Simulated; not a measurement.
# Simulated emission lines of ScCl₃ monolayer

ScCl₃ monolayer, with a = 6.384 Å in the plane. A PBEsol calculation by the program (a plane-wave cutoff of 420 eV and 6 × 6 × 1 k-points). Each emission line was made from the density of states around the emitting atom, broadened by 0.3 eV (Gaussian, full width), by the core hole's lifetime and by 0.08 eV more for each eV of depth, for the lifetime of the hole that is left in the band, without transition matrix elements; energies count from the valence-band top, not from the core level.

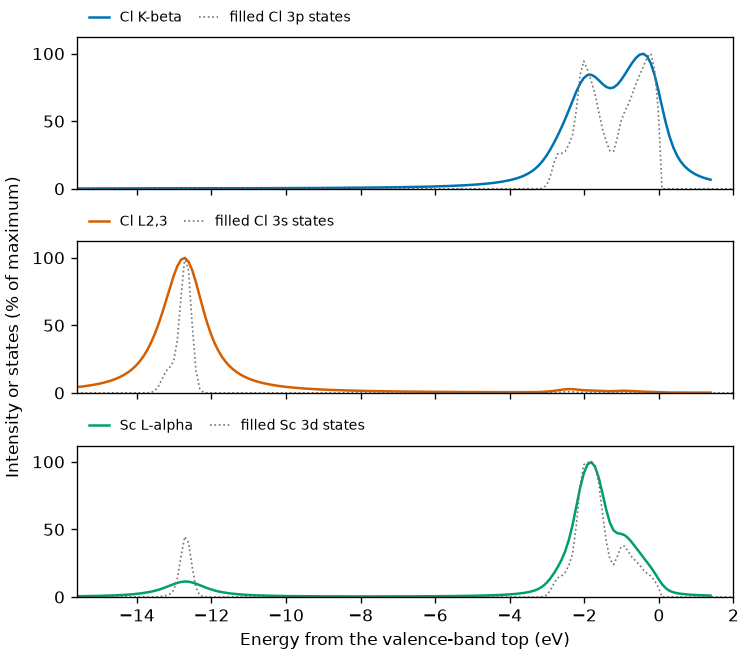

Maxima of at least 15 % of a line's height: Cl K-beta at −1.8 eV (85 %) and −0.4 eV (100 %); Cl L2,3 at −12.7 eV; Sc L-alpha at −1.8 eV. Each line shows only some of the states around its own atom: Cl K-beta the p states of Cl; Cl L2,3 the s and d states of Cl (this run's projection holds Cl 3s alone); Sc L-alpha the d states of Sc.

The run (SCF, states at listed k-points, fields at the nuclei and DOS, PBEsol, ScCl3, 8 atoms, k-mesh 6×6×1, cutoff 420 eV) took 17 s on 4 threads of AMD EPYC 7B13 (Zen 3), shared host.
